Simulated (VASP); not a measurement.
# YB6 under strain, part 4 of 4

Aim: follow the pressure of YB6 through compression, expansion and shear. All runs use LDA. Left out of this account: 1 further run (fields: a reference on another mesh). The start is a computed cell from the Materials Project.

VASP 6.6.1; LDA; plane waves and PAW (Y_sv, B).

Still holding for the runs below: This run has no spin polarisation. Its electron count is odd, so without a moment it is a metal by construction.

So far, pressure (GPa): step 2 (bands, cell as listed) -6.07; step 3 (cell volume +4.0 %) -12.1; step 4 (cell volume +8.0 %) -17.2; step 5 (bands, sheared, principal strains -1.6, +0.5, +1.1 %) -5.98; step 6 (cell volume -4.0 %) 1.26.

### Step 7. Bands, volume times 0.92

The cell is scaled evenly once more. A prediction first. A parabola through the 4 pressures of evenly scaled cells so far, P = -6.05 -167.0 t +292 t² GPa with t = ln(V/V₁) and V₁ the volume at scale 1, gives 9.90 GPa at t = -0.0834.

Input file INCAR:

```
SYSTEM = YB6
PREC = Accurate
ENCUT = 420
EDIFF = 1E-06
NELM = 100
ISMEAR = -1
SIGMA = 0.05
LREAL = .FALSE.
ALGO = Normal
GGA = CA
NBANDS = 32
LASPH = .TRUE.
LORBIT = 11
LWAVE = .FALSE.
LCHARG = .FALSE.
KPAR = 8
```

Input file POSCAR:

```
YB6
1.0
    3.9776627364      0.0000000000      0.0000000000
    0.0000000000      3.9776627364      0.0000000000
    0.0000000000      0.0000000000      3.9776627364
Y B
1 6
Direct
    0.0000000000      0.0000000000      0.0000000000
    0.8011341200      0.5000000000      0.5000000000
    0.1988658800      0.5000000000      0.5000000000
    0.5000000000      0.5000000000      0.8011341200
    0.5000000000      0.5000000000      0.1988658800
    0.5000000000      0.1988658800      0.5000000000
    0.5000000000      0.8011341200      0.5000000000
```

Input file KPOINTS:

```
Automatic mesh
0
Gamma
7 7 7
0 0 0
```

Input file KPOINTS_OPT:

```
Line mode
12
Line-mode
Reciprocal
  0.00000000   0.00000000   0.00000000 GAMMA
  0.00000000   0.50000000   0.00000000 X

  0.00000000   0.50000000   0.00000000 X
  0.50000000   0.50000000   0.00000000 M

  0.50000000   0.50000000   0.00000000 M
  0.00000000   0.00000000   0.00000000 GAMMA

  0.00000000   0.00000000   0.00000000 GAMMA
  0.50000000   0.50000000   0.50000000 R

  0.50000000   0.50000000   0.50000000 R
  0.00000000   0.50000000   0.00000000 X

  0.50000000   0.50000000   0.00000000 M
  0.50000000   0.50000000   0.50000000 R
```

Potentials, in the order of the species: Y_sv and B (LDA family, release 64).

Launch:

```console
$ mpirun -np 8 vasp_std
```

The program printed:

```text
[... set-up lines as in an earlier step ...]
 entering main loop
       N       E                     dE             d eps       ncg     rms          rms(c)
DAV:   1     0.572019619713E+02    0.57202E+02   -0.11463E+04  1280   0.719E+02
DAV:   2    -0.606788168868E+02   -0.11788E+03   -0.11287E+03  1576   0.193E+02
DAV:   3    -0.648593211853E+02   -0.41805E+01   -0.41369E+01  1792   0.283E+01
DAV:   4    -0.649315911705E+02   -0.72270E-01   -0.72211E-01  1568   0.334E+00
DAV:   5    -0.649329208628E+02   -0.13297E-02   -0.13296E-02  1656   0.432E-01    0.169E+01
DAV:   6    -0.555959943706E+02    0.93369E+01   -0.55397E+00  1560   0.150E+01    0.150E+01
DAV:   7    -0.545457584666E+02    0.10502E+01   -0.31997E+00  1696   0.831E+00    0.133E+01
DAV:   8    -0.550562960230E+02   -0.51054E+00   -0.17014E+00  1448   0.662E+00    0.585E+00
DAV:   9    -0.545112525356E+02    0.54504E+00   -0.74900E-01  1408   0.477E+00    0.474E-01
DAV:  10    -0.545140830844E+02   -0.28305E-02   -0.67165E-02  1608   0.109E+00    0.146E+00
DAV:  11    -0.545130687713E+02    0.10143E-02   -0.89179E-04  1456   0.149E-01    0.861E-01
DAV:  12    -0.545121705405E+02    0.89823E-03   -0.19048E-03  1504   0.226E-01    0.107E-01
DAV:  13    -0.545121586886E+02    0.11852E-04   -0.21177E-04  1616   0.647E-02    0.370E-02
DAV:  14    -0.545121583789E+02    0.30968E-06   -0.25788E-06  1672   0.787E-03
   1 F= -.54512158E+02 E0= -.54504409E+02  d E =-.154996E-01
 Start KPOINTS_OPT (optional k-point list driver)
k-point batch [1-20\72]
       N       E                     dE             ncg
DAV:   1    -0.113988248115E+04   -0.10281E+05     1280
DAV:   2    -0.332514412844E+04   -0.21853E+04     1584
DAV:   3    -0.340266880495E+04   -0.77525E+02     1736
DAV:   4    -0.340399954874E+04   -0.13307E+01     1584
DAV:   5    -0.340401512727E+04   -0.15579E-01     1584
DAV:   6    -0.340401529133E+04   -0.16405E-03     1616
DAV:   7    -0.340401529330E+04   -0.19761E-05     1464
DAV:   8    -0.340401529335E+04   -0.47412E-07     1120
[...]
k-point batch [61-72\72]
       N       E                     dE             ncg
DAV:   1     0.510546502200E+04   -0.11580E+05      768
DAV:   2     0.373059801832E+04   -0.13749E+04      992
DAV:   3     0.368127351445E+04   -0.49325E+02     1032
DAV:   4     0.368057895920E+04   -0.69456E+00      848
DAV:   5     0.368057150025E+04   -0.74589E-02      960
DAV:   6     0.368057140806E+04   -0.92196E-04      904
DAV:   7     0.368057140610E+04   -0.19532E-05      928
DAV:   8     0.368057140607E+04   -0.30606E-07      608
```

Elapsed: 9.6 s, on 8 MPI ranks of Intel Xeon 6975P-C (Granite Rapids), shared host; peak memory 1.4 GiB.

OUTCAR, selected parts (step 7):

```text
   ENCUT  =  420.0 eV  30.87 Ry    5.56 a.u.   6.65  6.65  6.65*2*pi/ulx,y,z

   NELECT =      29.0000    total number of electrons

 E-fermi :   7.2397

 k-point     1 :       0.0000    0.0000    0.0000
  band No.  band energies     occupation
    ...
     10       0.0197      2.00000
     11       0.0197      2.00000
     12       5.0809      2.00000
     13       5.0809      2.00000
     14       5.0809      2.00000
     15       8.3148      0.00000
     16       8.3148      0.00000
     17       8.3148      0.00000
     18       8.3289      0.00000
     19       8.3289      0.00000
    ...

  Total        3.9665855      3.9665855      3.9665855     -0.0000000      0.0000000     -0.0000000
  in kB      100.9818979    100.9818979    100.9818979     -0.0000000      0.0000000     -0.0000000
  external PRESSURE =     100.9818979 kB  Pullay stress =       0.0000000 kB

 POSITION                                       TOTAL-FORCE (eV/Angst)
 -----------------------------------------------------------------------------------
      0.00000      0.00000      0.00000        -0.000000      0.000000      0.000000
      3.18664      1.98883      1.98883         0.157247      0.000000      0.000000
      0.79102      1.98883      1.98883        -0.157247     -0.000000      0.000000
      1.98883      1.98883      3.18664         0.000000     -0.000000      0.157247
      1.98883      1.98883      0.79102        -0.000000     -0.000000     -0.157247
      1.98883      0.79102      1.98883        -0.000000     -0.157247      0.000000
      1.98883      3.18664      1.98883         0.000000      0.157247      0.000000
 -----------------------------------------------------------------------------------
    total drift:                                0.000000      0.000000      0.000000

  FREE ENERGIE OF THE ION-ELECTRON SYSTEM (eV)
  ---------------------------------------------------
  free  energy   TOTEN  =       -54.5121583789 eV

  energy  without entropy=      -54.4966587659  energy(sigma->0) =      -54.50440857

[... 4 parts as in an earlier step ...]

[... 12 further parts left out ...]
```

This step gave:

```yaml
free_energy_toten: -54.5122 eV
energy_at_zero_smearing: -54.5044 eV
fermi_energy: 7.240 eV
pressure: 10.10 GPa
```

The electronic bands at the labelled points (eV, zero at the Fermi level; # counts the bands kept):

```
    point     #5     #6     #7     #8     #9   #10   #11   #12
        Γ  -7.22  -2.16  -2.16  -2.16   1.08  1.08  1.08  1.09
        X  -4.14  -4.14  -3.54  -2.91  -1.44  1.30  1.30  1.57
        M  -4.96  -4.96  -3.16  -3.16   1.65  1.65  1.98  2.48
        Γ  -7.22  -2.16  -2.16  -2.16   1.08  1.08  1.08  1.09
        R  -6.21  -2.69  -2.69  -2.69   2.94  3.07  3.07  3.51
        X  -4.14  -4.14  -3.54  -2.91  -1.44  1.30  1.30  1.57
jump to M  -4.96  -4.96  -3.16  -3.16   1.65  1.65  1.98  2.48
        R  -6.21  -2.69  -2.69  -2.69   2.94  3.07  3.07  3.51
```

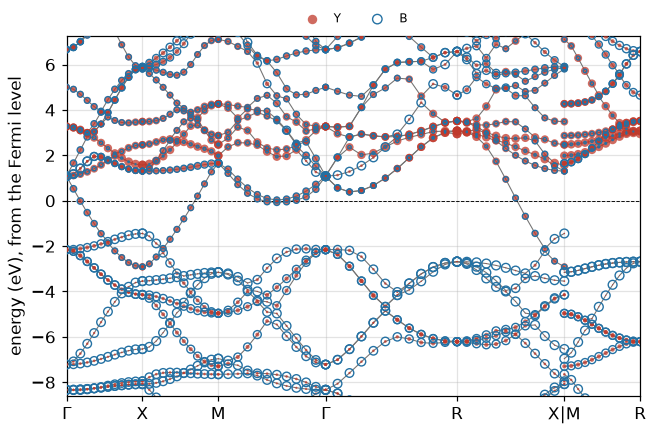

Electronic bands along the path; dots are coloured as in the legend, and their area grows with the weight.

Force by atom:

```
atom  x (eV/Å)  y (eV/Å)  z (eV/Å)   size
  Y1     0.000     0.000     0.000  0.000
  B2     0.157     0.000     0.000  0.157
  B3    -0.157     0.000     0.000  0.157
  B4     0.000     0.000     0.157  0.157
  B5     0.000     0.000    -0.157  0.157
  B6     0.000    -0.157     0.000  0.157
  B7     0.000     0.157     0.000  0.157
```

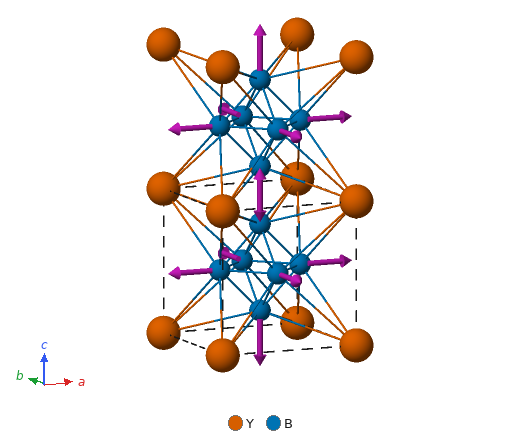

Force as arrows, the longest 0.157 eV/Å. 1×1×2 cells are drawn. Some periodic images of atoms are drawn too.

 The pressure is 10.10 GPa. The parabola predicted 9.90 GPa, -0.20 GPa off.

### Step 8. Bands, atoms displaced by up to 0.24 Å

The atoms are moved off their sites at random, as a crude picture of disorder.

INCAR is that of step 7.

Input file POSCAR:

```
YB6
1.0
    4.0897680800      0.0000000000      0.0000000000
    0.0000000000      4.0897680800      0.0000000000
    0.0000000000      0.0000000000      4.0897680800
Y B
1 6
Direct
   -0.0234120000     -0.0046410000     -0.0197340000
    0.7796740000      0.5231810000      0.5120290000
    0.1739580000      0.5152020000      0.5100400000
    0.5251190000      0.5265230000      0.7797960000
    0.5002600000      0.5549880000      0.2215720000
    0.4690790000      0.1728610000      0.4913840000
    0.4705100000      0.8229540000      0.5427580000
```

KPOINTS is that of step 7.

KPOINTS_OPT is that of step 7.

Launch:

```console
$ mpirun -np 8 vasp_std
```

The program printed:

```text
[... set-up lines as in an earlier step ...]
 entering main loop
       N       E                     dE             d eps       ncg     rms          rms(c)
DAV:   1     0.583813461427E+02    0.58381E+02   -0.11395E+04 11008   0.714E+02
DAV:   2    -0.578991549969E+02   -0.11628E+03   -0.11082E+03 13528   0.188E+02
DAV:   3    -0.624751533434E+02   -0.45760E+01   -0.45278E+01 15976   0.289E+01
DAV:   4    -0.625473374372E+02   -0.72184E-01   -0.72116E-01 12936   0.341E+00
DAV:   5    -0.625487883947E+02   -0.14510E-02   -0.14509E-02 14576   0.436E-01    0.164E+01
DAV:   6    -0.534938710570E+02    0.90549E+01   -0.62449E+00 13416   0.163E+01    0.141E+01
DAV:   7    -0.525746058891E+02    0.91927E+00   -0.29647E+00 14664   0.783E+00    0.122E+01
DAV:   8    -0.527031418182E+02   -0.12854E+00   -0.87047E-01 12272   0.437E+00    0.160E+00
DAV:   9    -0.525458998544E+02    0.15724E+00   -0.23729E-01 12432   0.253E+00    0.536E-01
DAV:  10    -0.525441823346E+02    0.17175E-02   -0.23866E-02 13488   0.651E-01    0.934E-01
DAV:  11    -0.525435763205E+02    0.60601E-03   -0.12903E-03 13168   0.182E-01    0.293E-01
DAV:  12    -0.525435024878E+02    0.73833E-04   -0.33831E-04 14184   0.856E-02    0.626E-02
DAV:  13    -0.525434987994E+02    0.36884E-05   -0.40008E-05 13568   0.274E-02    0.186E-02
DAV:  14    -0.525434977466E+02    0.10528E-05   -0.23189E-06 14064   0.755E-03    0.952E-03
DAV:  15    -0.525434977176E+02    0.28991E-07   -0.35520E-07  8552   0.253E-03
   1 F= -.52543498E+02 E0= -.52540166E+02  d E =-.666298E-02
 Start KPOINTS_OPT (optional k-point list driver)
k-point batch [1-72\72]
       N       E                     dE             ncg
DAV:   1    -0.138923546090E+04   -0.50404E+05     4608
DAV:   2    -0.924458400715E+04   -0.78553E+04     5736
DAV:   3    -0.956443560898E+04   -0.31985E+03     6552
DAV:   4    -0.957021044732E+04   -0.57748E+01     5488
DAV:   5    -0.957029166772E+04   -0.81220E-01     5832
DAV:   6    -0.957029297555E+04   -0.13078E-02     5600
DAV:   7    -0.957029299586E+04   -0.20313E-04     5760
DAV:   8    -0.957029299625E+04   -0.38680E-06     3928
```

Elapsed: 31 s, on 8 MPI ranks; peak memory 3.6 GiB.

OUTCAR, selected parts (step 8):

```text
   NELECT =      29.0000    total number of electrons

 E-fermi :   6.4721

 k-point     1 :       0.0000    0.0000    0.0000
  band No.  band energies     occupation
    ...
     10      -0.8491      2.00000
     11       0.0899      2.00000
     12       4.1530      2.00000
     13       4.5152      2.00000
     14       5.0180      2.00000
     15       6.5505      0.34509
     16       7.3093      0.00000
     17       7.5081      0.00000
     18       7.5193      0.00000
     19       8.2118      0.00000
    ...

  Total       -0.8446963      1.5047300      1.0479930     -0.5223286     -2.9511915     -1.7617107
  in kB      -19.7840477     35.2430197     24.5455597    -12.2337145    -69.1213054    -41.2618906
  external PRESSURE =      13.3348439 kB  Pullay stress =       0.0000000 kB

 POSITION                                       TOTAL-FORCE (eV/Angst)
 -----------------------------------------------------------------------------------
      3.99402      4.07079      4.00906         0.107409      0.188605      0.281185
      3.18869      2.13969      2.09408         2.386128     -0.695354     -2.067496
      0.71145      2.10706      2.08595         1.755753     -0.474642     -0.301987
      2.14761      2.15336      3.18918        -3.565020     -1.837522      6.757945
      2.04595      2.26977      0.90618        -0.789761     -2.055985     -2.930211
      1.91842      0.70696      2.00965         0.102728      8.663139      0.129146
      1.92428      3.36569      2.21975         0.002763     -3.788241     -1.868583
 -----------------------------------------------------------------------------------
    total drift:                                0.000028     -0.000005      0.000016

  FREE ENERGIE OF THE ION-ELECTRON SYSTEM (eV)
  ---------------------------------------------------
  free  energy   TOTEN  =       -52.5434977176 eV

  energy  without entropy=      -52.5368347362  energy(sigma->0) =      -52.54016623

[... 5 parts as in an earlier step ...]

[... 12 further parts left out ...]
```

Numbers from this step:

* SCF cycles: 15
* irreducible k-points: 172
* symmetry operations: 1
* free energy (TOTEN): -52.5435 eV
* energy at zero smearing: -52.5402 eV
* Fermi energy: 6.472 eV
* pressure: 1.333 GPa

The electronic bands at the labelled points (eV, zero at the Fermi level; # counts the bands kept):

```
    point     #6     #7     #8     #9    #10   #11   #12   #13
        Γ  -6.38  -2.32  -1.96  -1.45   0.08  0.84  1.04  1.05
        X  -4.48  -4.04  -3.86  -2.27  -1.61  1.37  1.52  1.74
        M  -4.78  -4.53  -3.64  -2.94   1.62  1.95  2.10  2.27
        Γ  -6.38  -2.32  -1.96  -1.45   0.08  0.84  1.04  1.05
        R  -5.65  -3.50  -2.61  -1.21   2.25  2.73  2.78  2.82
        X  -4.48  -4.04  -3.86  -2.27  -1.61  1.37  1.52  1.74
jump to M  -4.78  -4.53  -3.64  -2.94   1.62  1.95  2.10  2.27
        R  -5.65  -3.50  -2.61  -1.21   2.25  2.73  2.78  2.82
```

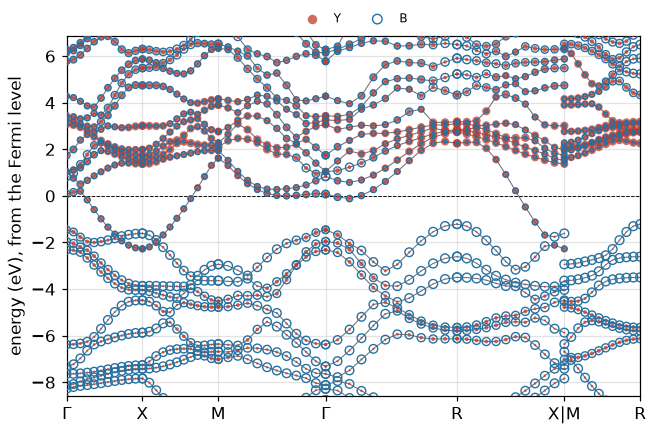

Electronic bands along the path; dots are coloured as in the legend, and their area grows with the weight.

Force by atom:

```
atom  x (eV/Å)  y (eV/Å)  z (eV/Å)  size
  Y1      0.11      0.19      0.28  0.36
  B2      2.39     -0.70     -2.07  3.23
  B3      1.76     -0.47     -0.30  1.84
  B4     -3.57     -1.84      6.76  7.86
  B5     -0.79     -2.06     -2.93  3.67
  B6      0.10      8.66      0.13  8.66
  B7      0.00     -3.79     -1.87  4.22
```

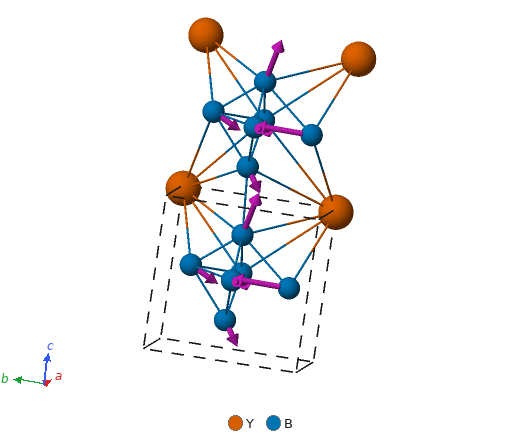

Force as arrows, the longest 8.66 eV/Å. 1×1×2 cells are drawn. Some periodic images of atoms are drawn too.

 The pressure is 1.33 GPa, and the symmetry operations fall from 48 to 1.

### Step 9. The runs together

```
                                         cell   mesh  pressure (GPa)  gap (eV)
                               cell as listed  7×7×7           -6.07      none
                            volume times 1.04  7×7×7          -12.14      none
                            volume times 1.08  7×7×7          -17.18      none
sheared, principal strains -1.6, +0.5, +1.1 %  7×7×7           -5.98      none
                            volume times 0.96  7×7×7            1.26      none
                            volume times 0.92  7×7×7           10.10      none
              atoms displaced by up to 0.24 Å  7×7×7            1.33      none
```

### Step 10. Outcome

| Property | Result |
| --- | --- |
| pressure, cell as listed | -6.07 GPa |
| pressure, volume times 1.04 | -12.1 GPa |
| pressure, volume times 1.08 | -17.2 GPa |
| pressure, sheared, principal strains -1.6, +0.5, +1.1 % | -5.98 GPa |
| pressure, volume times 0.96 | 1.26 GPa |
| pressure, volume times 0.92 | 10.1 GPa |
| pressure, atoms displaced by up to 0.24 Å | 1.33 GPa |
| bulk modulus at the listed volume, shape and positions held | 168 GPa |

What this shows: The slope of pressure against ln V at the listed volume gives a bulk modulus of 168 GPa at fixed shape and positions, an upper bound since the atoms bear forces (not that of equilibrium, since the cell bears -6.1 GPa there). The atoms were not relaxed in the changed cells. Spin-orbit coupling is left out; it would split some degenerate bands. With an odd electron count and no spin the cell is a metal by construction.

[Lines on the potential files, build, host, timing and source positions are cut from VASP's logs without a mark.]

[Logs are printed without paths, hosts, clocks, repeated set-up lines and the standing remarks that a program may print on its own settings, such as how far it seeks lower states.]

[Hosts, paths, dates, database ids (printed as entryN), source tags and the programs' standing remarks are cut or masked in the printed files.]

[A measured line is paired with the nearest computed mode of its activity, which favours agreement.]

[In band tables of VASP the shares of atoms and orbitals are scaled to a sum of 1 inside the atoms' spheres.]
